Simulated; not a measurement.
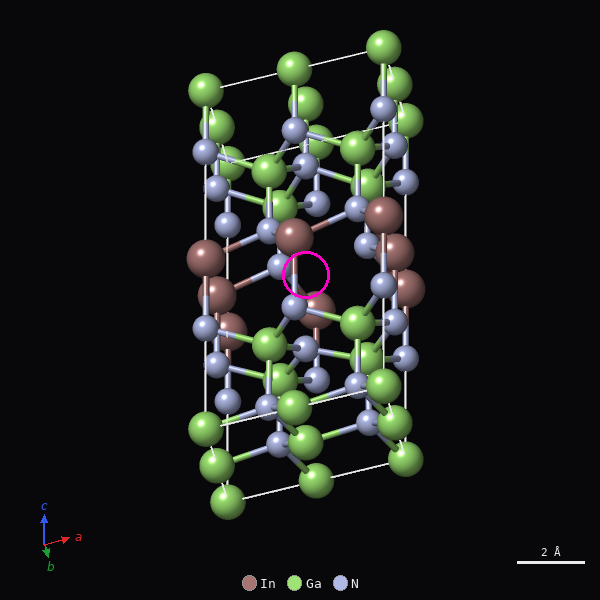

Drawn in the ball-and-stick manner and seen from a general direction. The outline marks the supercell. The host is InGa$_{3}$N$_{4}$, in a cell of 32 sites, and the cell carries a charge of -2. A ring marks the defect's site.

Q: What kind of defect was put in?

A: An indium vacancy. Around the empty site lie four N at about 2.1 to 2.4 Å.

The numbers come from an electronic-structure code, DFT PBE, scalar-relativistic, plane waves, PAW, using plane waves to 420 eV, a 3×3×2 mesh of k-points, Gaussian smearing of 0.01 eV, collinear spins.

Q: Does a spin moment come with the defect?

A: Yes, 1.0 μB in the cell.

The atoms were relaxed in the host's cell with DFT PBE, scalar-relativistic, plane waves, PAW.

Time and hardware: the PBE relaxation behind this (31 atoms in its input) took 32 s of wall time on 4 threads of Intel Xeon 6975P-C (Granite Rapids), with a peak memory of 1.8 GiB. The machine was shared, so the time is rough. The program was a development build.
